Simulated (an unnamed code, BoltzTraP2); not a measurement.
# How the level of theory moves the band edges of ZnS

Wanted: gap, extrema and masses of ZnS under several levels of theory at one cell.

Method: DFT PBEsol, scalar-relativistic, plane waves, PAW, in the first sound run; inputs show where later runs differ, in the unnamed code.

**Measured values to reproduce.**

For ZnS, zincblende (literature value, sample not described, 19 K), “Electronic, vibrational, and thermodynamic properties of ZnS (zincblende and rocksalt structure)” (2009, arxiv:0911.5022) quotes earlier work: band gap (direct gap E0 at Gamma) 3.85 eV [literature value at 19 K; includes electron-phonon renormalization, which the paper puts …].

The database entry behind the starting cell differs from later determinations by our own check (about 0.1 % short), so it need not match the best structure at ambient conditions.

### Step 1. Starting point

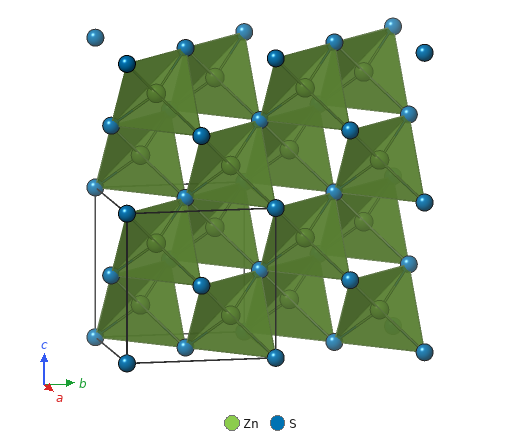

Start, viewed slightly off an axis; zinc green, sulfur blue. 1×2×2 cells are drawn. This picture shows the conventional cell, with its axes. Bonds to atoms that aren't drawn are left out. Some periodic images of atoms are drawn too.

### Step 2. Run at the given cell

The cell keeps its given size, so that the results do not carry the functional's error in volume. Symmetry or small forces leave the ions in place.

The input, input.yaml:

```yaml
crystal:
  lattice:
    - [0.0, 2.702, 2.702]
    - [2.702, 0.0, 2.702]
    - [2.702, 2.702, 0.0]
  atoms:
    - { symbol: Zn, position: [0.75, 0.75, 0.75] }
    - { symbol: S, position: [0.0, 0.0, 0.0] }
kpoints:
  mp_grid: { grid: [10, 10, 10] }
hamiltonian:
  xc: pbesol
scf:
  occupations: { method: gaussian, width: 0.02 }
output:
  forces: true
  stress: true
  eigenvalues: true
  populations: true
```

Launch:

```console
dft run input.yaml --threads 4 --pin off --max-ram 9216MiB --backend cpu --events-out ev --progress --plain --runs-dir out
```

Numbers of over 12 decimals in the logs are rounded to 6 here.

Log:

```text
Engine: dft, x86_64-unknown-linux-gnu
Pseudopotentials: kind: paw
Pseudopotential: Zn, paw, valence charge 12, recommended cutoff 420 eV (normal), Zn.paw
Pseudopotential: S, paw, valence charge 6, recommended cutoff 420 eV (normal), S.paw
Functional definition: PBEsol
  exchange = pbesol_x
  correlation = pbesol_c
Crystal: 2 atoms, lattice volume = 39.454 Å³
[...]
k-point 1: bands = [... 5 lower, -0.1895, 4.8720, 5.5876, 5.5876, 8.2896, 11.8636, 12.1317, 12.1317]
  k-point 2: bands = [... 5 lower, -0.1897, 3.5011, 5.3482, 5.3482, 8.9447, 12.0839, 12.4715, 12.4715]
  k-point 46: bands = [... 5 lower, 0.1977, 1.0532, 2.9359, 2.9742, 10.8423, 11.3416, 13.9074, 14.0858]
--- Löwdin populations: 2 sites ---
  site symbol       q [e]
     0     Zn     10.7310
     1      S      7.0645
  spilling = 0.011358 (of n_electrons = 18.000000)
[key lines of the parts left out:]
SCF converged after 6 iterations
Free energy (F): -4167.433970 eV
Fermi energy:    6.672667 eV
P = ⅓ Tr σ = -1.9726 GPa (-19.726 kbar)
```

The job ended after 0.93 s (4 threads of Intel Xeon Platinum 8375C at 2.90GHz (Ice Lake), shared host; peak memory 0.39 GiB).

Numbers from this step:

```
free energy                         : -4167.4340 eV
pressure                            : -1.973 GPa
energy per atom                     : -2083.7170 eV
volume per atom                     : 19.73 Å³
VBM k                               : 0, 0, 0
CBM k                               : 0, 0, 0
gap on the ground-state mesh        : 1.972 eV
direct gap on the ground-state mesh : 1.972 eV
```

At this level the gap is 1.97 eV on the k-mesh of the self-consistent run, which can miss the band edges.

### Step 3. Curvature at the band edges

Central differences along 13 directions give the curvature at each extremum. Two step lengths are used, which the caption names.

input.yaml, the sections that differ from step 2:

```yaml
scf:
  occupations: { method: gaussian, width: 0.01 }
  n_extra_bands: 8
output:
  eigenvalues: true
  eigenstates:
    kpoints:
      - [0.0, 0.0, 0.0]
      - [0.0, 0.003440293, 0.003440293]
      - [0.003440293, 0.0, 0.003440293]
      - [0.003440293, 0.003440293, 0.0]
      - [0.002432655, 0.002432655, 0.004865309]
      - [-0.002432655, 0.002432655, 0.0]
      - [0.002432655, 0.004865309, 0.002432655]
      - [-0.002432655, 0.0, 0.002432655]
      [... 98 more points cut here ...]
checkpoint:
  read: start.run
  write: ck
  compress: false
  write_wavefunctions: false
  write_every: 100000
# crystal, kpoints, hamiltonian: as in step 2
```

Log:

```text
Warning: checkpoint.read: basis.xc_grid differs: saved 2, current 1 (points along each axis for each point of the dense box; where the key is left out runs that use forces, runs that use the stress, dielectric runs by a finite field, finite-displacement phonons, runs of phonons.displacement_patterns under a GGA or a meta-GGA, phonons by method: dfpt, dielectric runs by the response, runs on support functions, runs on [...]
[...]
--- Band table (eV; the first three rows and the last of 47) ---
  k-point 0: bands = [... 5 lower, -0.1883, 5.6863, 5.6863, 5.6863, 7.6587, 11.9603, 11.9603, 11.9603, ... 4 higher]
  k-point 1: bands = [... 5 lower, -0.1897, 4.8720, 5.5875, 5.5875, 8.2895, 11.8635, 12.1317, 12.1317, ... 4 higher]
  k-point 2: bands = [... 5 lower, -0.1898, 3.5011, 5.3481, 5.3481, 8.9447, 12.0838, 12.4715, 12.4715, ... 4 higher]
  k-point 46: bands = [... 5 lower, 0.1976, 1.0531, 2.9359, 2.9742, 10.8423, 11.3416, 13.9074, 14.0858, ... 4 higher]
[key lines of the parts left out:]
SCF converged after 2 iterations
Free energy (F): -4167.434003 eV
Fermi energy:    6.672541 eV
```

The job ended after 1.6 s (4 threads; peak memory 0.38 GiB; 5.3 s of CPU time).

Numbers from this step:

```
gap                             : 1.972 eV
least direct gap at the extrema : 1.972 eV
```

Principal masses from central differences at 0.008 and 0.03 1/Å; none where several bands meet, where no mass tensor could be fitted or where the gap at the point is too small for a parabola. Band extrema:

| band | point | k1 | k2 | k3 | valleys in the zone | degeneracy | E - E_VBM (eV) | direct gap there (eV) | m1 (m_e) | m2 (m_e) | m3 (m_e) | DOS mass of one valley (m_e) | conductivity mass (m_e) | non-parabolicity (1/eV) |
| --- | --- | --- | --- | --- | --- | --- | --- | --- | --- | --- | --- | --- | --- | --- |
| conduction | Γ | 0 | 0 | 0 | 1 | 1 | 1.972 | 1.972 | 0.162 | 0.162 | 0.162 | 0.162 | 0.162 | - |
| valence | Γ | 0 | 0 | 0 | 1 | 3 | 0 | 1.972 | - | - | - | - | - | - |

The refined gap is 1.972 eV, within a few meV of the value on the ground-state mesh. The valence top is threefold here, which spin–orbit coupling would split.

### Step 4. Ground state, PBE with spin–orbit coupling

This step: DFT PBE, spin-orbit coupling, plane waves, PAW (unnamed code).

input.yaml, the sections that differ from step 3:

```yaml
hamiltonian:
  xc: pbe
  pseudopotentials: { kind: paw_fr }
scf:
  occupations: { method: gaussian, width: 0.01 }
output:
  forces: true
  stress: true
  eigenvalues: true
  populations: true
magnetization:
  noncollinear: true
  spin_orbit: true
# crystal, kpoints: as in step 3
# checkpoint: removed
```

Log:

```text
[...]
non-collinear run that drives no moment, with spin-orbit: no starting moment large enough to seed its density (crystal.atoms[].spin), no starting occupations that ask for one, no magnetisation constraint and no magnetic field, so the semilocal B_xc is pinned to zero
Crystal: 2 atoms, lattice volume = 39.454 Å³
[...]
k-point 2: bands = [... 14 lower, 5.4343, 5.4343, 5.4643, 5.4814, 9.1575, 9.1575, 12.2962, 12.2962, ... 4 higher]
  k-point 46: bands = [... 14 lower, 3.0707, 3.0962, 3.1151, 3.1268, 11.0800, 11.0880, 11.4924, 11.5196, ... 4 higher]
--- Löwdin populations: 2 sites ---
  site symbol       q [e]
     0     Zn     10.7218
     1      S      7.0819
  spilling = 0.010906 (of n_electrons = 18.000000)
[key lines of the parts left out:]
SCF converged after 7 iterations
Magnetization: |M| = 0.0000 μB,  M = (+0.0000, +0.0000, +0.0000) μB
Free energy (F): -4222.803392 eV
Fermi energy:    6.851336 eV
P = ⅓ Tr σ = 1.5860 GPa (15.860 kbar)
```

The job ended after 2.5 s (4 threads; peak memory 0.55 GiB).

This step gave:

```yaml
free_energy: -4222.8034 eV
pressure: 1.586 GPa
energy_per_atom: -2111.4017 eV
gap_on_the_ground_state_mesh: 2.089 eV
direct_gap_on_the_ground_state_mesh: 2.089 eV
```

For the gap on the ground-state mesh, step 2 gave 1.97 eV; this run, with PBE spin-orbit and smearing width 0.01 eV, gives 2.09 eV.

### Step 5. Effective masses, PBE with spin–orbit coupling

input.yaml, the sections that differ from step 4:

```yaml
scf:
  occupations: { method: gaussian, width: 0.01 }
  n_extra_bands: 16
output:
  eigenvalues: true
  eigenstates:
    kpoints:
      - [0.0, 0.0, 0.0]
      - [0.0, 0.003440293, 0.003440293]
      - [0.003440293, 0.0, 0.003440293]
      - [0.003440293, 0.003440293, 0.0]
      - [0.002432655, 0.002432655, 0.004865309]
      - [-0.002432655, 0.002432655, 0.0]
      - [0.002432655, 0.004865309, 0.002432655]
      - [-0.002432655, 0.0, 0.002432655]
      [... 98 more points cut here ...]
checkpoint:
  read: start.run
  write: ck
  compress: false
  write_wavefunctions: false
  write_every: 100000
# crystal, kpoints, hamiltonian, magnetization: as in step 4
```

Log:

```text
[...]
Crystal: 2 atoms, lattice volume = 39.454 Å³
Basis set: ecut = 420 eV, 749 PW (Γ)
Bands: 34, of which v1, the nominal top of the filled ones, is band 18 counted from 1 (17 counted from 0)
Symmetry: 24 space group operations + 24 with time reversal
[...]
k-points: 47 of 1000 (time reversal used)
[...]
k-point 0: bands = [... 14 lower, 5.8068, 5.8068, 5.8068, 5.8068, 7.8960, 7.8960, 12.0546, 12.0546, ... 12 higher]
  k-point 1: bands = [... 14 lower, 5.6709, 5.6709, 5.7041, 5.7148, 8.5065, 8.5065, 12.0506, 12.0506, ... 12 higher]
  k-point 2: bands = [... 14 lower, 5.4344, 5.4344, 5.4643, 5.4815, 9.1576, 9.1576, 12.2963, 12.2963, ... 12 higher]
  k-point 46: bands = [... 14 lower, 3.0707, 3.0963, 3.1152, 3.1269, 11.0802, 11.0882, 11.4924, 11.5196, ... 12 higher]
[key lines of the parts left out:]
SCF converged after 3 iterations
Magnetization: |M| = 0.0000 μB,  M = (+0.0000, +0.0000, +0.0000) μB
Free energy (F): -4222.803419 eV
Fermi energy:    6.851421 eV
```

It took 7.4 s on 4 threads; peak memory 0.54 GiB.

This step gave:

```
gap                             : 2.089 eV
valence splittings              : 0.0589 eV below the top, at the valence-band maximum
split-off energy at Γ           : 0.0589 eV
least direct gap at the extrema : 2.089 eV
```

Principal masses from central differences at 0.008 and 0.03 1/Å; none where several bands meet, where no mass tensor could be fitted or where the gap at the point is too small for a parabola. Band extrema:

| band | point | k1 | k2 | k3 | valleys in the zone | degeneracy | E - E_VBM (eV) | direct gap there (eV) | m1 (m_e) | m2 (m_e) | m3 (m_e) | DOS mass of one valley (m_e) | conductivity mass (m_e) | non-parabolicity (1/eV) |
| --- | --- | --- | --- | --- | --- | --- | --- | --- | --- | --- | --- | --- | --- | --- |
| conduction | Γ | 0 | 0 | 0 | 1 | 2 | 2.089 | 2.089 | 0.171 | 0.171 | 0.171 | 0.171 | 0.171 | - |
| valence | Γ | 0 | 0 | 0 | 1 | 4 | 0 | 2.089 | - | - | - | - | - | - |

The gap goes from 1.97 eV at the first level to 2.09 eV.

### Step 6. Self-consistent run, BLYP

This step: DFT BLYP, scalar-relativistic, plane waves, PAW (unnamed code).

input.yaml, the sections that differ from step 5:

```yaml
hamiltonian:
  xc: blyp
scf:
  occupations: { method: gaussian, width: 0.01 }
output:
  forces: true
  stress: true
  eigenvalues: true
  populations: true
# crystal, kpoints: as in step 5
# magnetization: removed
# checkpoint: removed
```

Log:

```text
[...]
Crystal: 2 atoms, lattice volume = 39.454 Å³
Basis set: ecut = 420 eV, 749 PW (Γ), exchange–correlation on 54×54×54 points (8 copies of the dense FFT grid, shifted against one another)
Bands: 13, of which v1, the nominal top of the filled ones, is band 9 counted from 1 (8 counted from 0)
Symmetry: 24 space group operations
[...]
k-points: 47 of 1000 (time reversal used)
[...]
k-point 1: bands = [... 5 lower, 0.1992, 5.3590, 6.0526, 6.0526, 8.8494, 12.4842, 12.7315, 12.7315]
  k-point 2: bands = [... 5 lower, 0.1993, 4.0057, 5.8195, 5.8195, 9.5008, 12.7274, 13.0676, 13.0676]
  k-point 46: bands = [... 5 lower, 0.5815, 1.5618, 3.5057, 3.5184, 11.5827, 11.8269, 14.5460, 14.8064]
--- Löwdin populations: 2 sites ---
  site symbol       q [e]
     0     Zn     10.7276
     1      S      7.0824
  spilling = 0.010553 (of n_electrons = 18.000000)
[key lines of the parts left out:]
SCF converged after 6 iterations
Free energy (F): -4236.803450 eV
Fermi energy:    7.194196 eV
P = ⅓ Tr σ = 5.4143 GPa (54.143 kbar)
```

Run time: 0.9 s. Hardware: 4 threads; peak memory 0.39 GiB; 2.8 s of CPU time.

This step gave:

```yaml
free_energy: -4236.8034 eV
pressure: 5.414 GPa
energy_per_atom: -2118.4017 eV
gap_on_the_ground_state_mesh: 2.091 eV
direct_gap_on_the_ground_state_mesh: 2.091 eV
```

Against step 2 (now BLYP and smearing width 0.01 eV), the gap on the ground-state mesh goes from 1.97 to 2.09 eV.

### Step 7. Curvature at the band edges, BLYP

The geometry of step 3 again, with the functional changed.

input.yaml, the sections that differ from step 6:

```yaml
scf:
  occupations: { method: gaussian, width: 0.01 }
  n_extra_bands: 8
output:
  eigenvalues: true
  eigenstates:
    kpoints:
      - [0.0, 0.0, 0.0]
      - [0.0, 0.003440293, 0.003440293]
      - [0.003440293, 0.0, 0.003440293]
      - [0.003440293, 0.003440293, 0.0]
      - [0.002432655, 0.002432655, 0.004865309]
      - [-0.002432655, 0.002432655, 0.0]
      - [0.002432655, 0.004865309, 0.002432655]
      - [-0.002432655, 0.0, 0.002432655]
      [... 98 more points cut here ...]
checkpoint:
  read: start.run
  write: ck
  compress: false
  write_wavefunctions: false
  write_every: 100000
# crystal, kpoints, hamiltonian: as in step 6
```

Total energies of two functionals don't compare.

Log:

```text
[...]
Crystal: 2 atoms, lattice volume = 39.454 Å³
Basis set: ecut = 420 eV, 749 PW (Γ), exchange–correlation on 54×54×54 points (8 copies of the dense FFT grid, shifted against one another)
Bands: 17, of which v1, the nominal top of the filled ones, is band 9 counted from 1 (8 counted from 0)
Symmetry: 24 space group operations
[...]
k-points: 47 of 1000 (time reversal used)
[...]
--- Band table (eV; the first three rows and the last of 47) ---
  k-point 0: bands = [... 5 lower, 0.2007, 6.1484, 6.1484, 6.1484, 8.2399, 12.5644, 12.5644, 12.5644, ... 4 higher]
  k-point 1: bands = [... 5 lower, 0.1995, 5.3590, 6.0526, 6.0526, 8.8494, 12.4843, 12.7315, 12.7315, ... 4 higher]
  k-point 2: bands = [... 5 lower, 0.1996, 4.0058, 5.8196, 5.8196, 9.5008, 12.7274, 13.0677, 13.0677, ... 4 higher]
  k-point 46: bands = [... 5 lower, 0.5817, 1.5618, 3.5056, 3.5184, 11.5827, 11.8269, 14.5461, 14.8064, ... 4 higher]
[key lines of the parts left out:]
SCF converged after 2 iterations
Free energy (F): -4236.803450 eV
Fermi energy:    7.194214 eV
```

Run time: 1.5 s. Hardware: 4 threads; peak memory 0.36 GiB; 5.3 s of CPU time.

Numbers from this step:

```
gap                                 : 2.091 eV
gap on the ground-state mesh        : 2.092 eV
direct gap on the ground-state mesh : 2.092 eV
least direct gap at the extrema     : 2.091 eV
```

Principal masses from central differences at 0.008 and 0.03 1/Å; none where several bands meet, where no mass tensor could be fitted or where the gap at the point is too small for a parabola. Band extrema:

| band | point | k1 | k2 | k3 | valleys in the zone | degeneracy | E - E_VBM (eV) | direct gap there (eV) | m1 (m_e) | m2 (m_e) | m3 (m_e) | DOS mass of one valley (m_e) | conductivity mass (m_e) | non-parabolicity (1/eV) |
| --- | --- | --- | --- | --- | --- | --- | --- | --- | --- | --- | --- | --- | --- | --- |
| conduction | Γ | 0 | 0 | 0 | 1 | 1 | 2.091 | 2.091 | 0.171 | 0.171 | 0.171 | 0.171 | 0.171 | - |
| valence | Γ | 0 | 0 | 0 | 1 | 3 | 0 | 2.091 | - | - | - | - | - | - |

The gap goes from 1.97 eV at the first level to 2.09 eV.

### Step 8. Self-consistent run, r2SCAN

The same cell under r2SCAN, with the cutoff that its files recommend.

This step: DFT r2SCAN, scalar-relativistic, plane waves, PAW (unnamed code).

input.yaml, the sections that differ from step 7:

```yaml
hamiltonian:
  xc: r2scan
scf:
  occupations: { method: gaussian, width: 0.01 }
output:
  forces: true
  stress: true
  eigenvalues: true
  populations: true
# crystal, kpoints: as in step 7
# checkpoint: removed
```

Log:

```text
[...]
Crystal: 2 atoms, lattice volume = 39.454 Å³
Basis set: ecut = 500 eV, 965 PW (Γ), exchange–correlation on 120×120×120 points (64 copies of the dense FFT grid, shifted against one another)
Bands: 13, of which v1, the nominal top of the filled ones, is band 9 counted from 1 (8 counted from 0)
Symmetry: 24 space group operations
[...]
k-point 1: bands = [... 5 lower, -0.4512, 4.7481, 5.4096, 5.4096, 8.7551, 12.2864, 12.5564, 12.5564]
  k-point 2: bands = [... 5 lower, -0.4511, 3.3665, 5.1683, 5.1683, 9.4122, 12.5270, 12.9014, 12.9014]
  k-point 46: bands = [... 5 lower, -0.0661, 0.8742, 2.7468, 2.7659, 11.1584, 11.7454, 14.4508, 14.5613]
--- Löwdin populations: 2 sites ---
  site symbol       q [e]
     0     Zn     10.6942
     1      S      7.1166
  spilling = 0.010514 (of n_electrons = 18.000000)
[key lines of the parts left out:]
SCF converged after 6 iterations
Free energy (F): -4233.449798 eV
Fermi energy:    6.841137 eV
P = ⅓ Tr σ = -0.6403 GPa (-6.403 kbar)
```

It took 1.4 s on 4 threads; peak memory 0.49 GiB.

This step gave:

```yaml
free_energy: -4233.4498 eV
pressure: -0.6403 GPa
energy_per_atom: -2116.7249 eV
gap_on_the_ground_state_mesh: 2.665 eV
direct_gap_on_the_ground_state_mesh: 2.665 eV
```

Against step 6 (now r2SCAN and cutoff 500 eV), the gap on the ground-state mesh goes from 2.09 to 2.66 eV.

### Step 9. Effective masses, r2SCAN

The geometry of step 7 again, with the functional and the cutoff changed.

input.yaml, the sections that differ from step 8:

```yaml
scf:
  occupations: { method: gaussian, width: 0.01 }
  n_extra_bands: 8
output:
  eigenvalues: true
  eigenstates:
    kpoints:
      - [0.0, 0.0, 0.0]
      - [0.0, 0.003440293, 0.003440293]
      - [0.003440293, 0.0, 0.003440293]
      - [0.003440293, 0.003440293, 0.0]
      - [0.002432655, 0.002432655, 0.004865309]
      - [-0.002432655, 0.002432655, 0.0]
      - [0.002432655, 0.004865309, 0.002432655]
      - [-0.002432655, 0.0, 0.002432655]
      [... 98 more points cut here ...]
checkpoint:
  read: start.run
  write: ck
  compress: false
  write_wavefunctions: false
  write_every: 100000
# crystal, kpoints, hamiltonian: as in step 8
```

The cutoff isn't typed and follows the default for these files.

Log:

```text
[...]
Crystal: 2 atoms, lattice volume = 39.454 Å³
Basis set: ecut = 500 eV, 965 PW (Γ), exchange–correlation on 120×120×120 points (64 copies of the dense FFT grid, shifted against one another)
Bands: 17, of which v1, the nominal top of the filled ones, is band 9 counted from 1 (8 counted from 0)
Symmetry: 24 space group operations
[...]
k-points: 47 of 1000 (time reversal used)
[...]
--- Band table (eV; the first three rows and the last of 47) ---
  k-point 0: bands = [... 5 lower, -0.4500, 5.5086, 5.5086, 5.5086, 8.1736, 12.3805, 12.3805, 12.3805, ... 4 higher]
  k-point 1: bands = [... 5 lower, -0.4512, 4.7480, 5.4096, 5.4096, 8.7551, 12.2864, 12.5564, 12.5564, ... 4 higher]
  k-point 2: bands = [... 5 lower, -0.4511, 3.3665, 5.1683, 5.1683, 9.4122, 12.5270, 12.9014, 12.9014, ... 4 higher]
  k-point 46: bands = [... 5 lower, -0.0661, 0.8742, 2.7468, 2.7659, 11.1584, 11.7454, 14.4508, 14.5613, ... 4 higher]
[key lines of the parts left out:]
SCF converged after 2 iterations
Free energy (F): -4233.449798 eV
Fermi energy:    6.841101 eV
```

Run time: 2.1 s. Hardware: 4 threads; peak memory 0.49 GiB.

Numbers from this step:

```
gap                             : 2.665 eV
least direct gap at the extrema : 2.665 eV
```

Principal masses from central differences at 0.008 and 0.03 1/Å; none where several bands meet, where no mass tensor could be fitted or where the gap at the point is too small for a parabola. Band extrema:

| band | point | k1 | k2 | k3 | valleys in the zone | degeneracy | E - E_VBM (eV) | direct gap there (eV) | m1 (m_e) | m2 (m_e) | m3 (m_e) | DOS mass of one valley (m_e) | conductivity mass (m_e) | non-parabolicity (1/eV) |
| --- | --- | --- | --- | --- | --- | --- | --- | --- | --- | --- | --- | --- | --- | --- |
| conduction | Γ | 0 | 0 | 0 | 1 | 1 | 2.665 | 2.665 | 0.192 | 0.192 | 0.192 | 0.192 | 0.192 | - |
| valence | Γ | 0 | 0 | 0 | 1 | 3 | 0 | 2.665 | - | - | - | - | - | - |

The gap goes from 1.97 eV at the first level to 2.67 eV.

(Part 1 of 2 ends here.)

[Launcher and loader lines and one remark on files are left out of these logs.]

[Logs are printed without paths, hosts, clocks, repeated set-up lines and the standing remarks that a program may print on its own settings, such as how far it seeks lower states.]

[Hosts, paths, dates, database ids (printed as entryN), source tags and the programs' standing remarks are cut or masked in the printed files.]
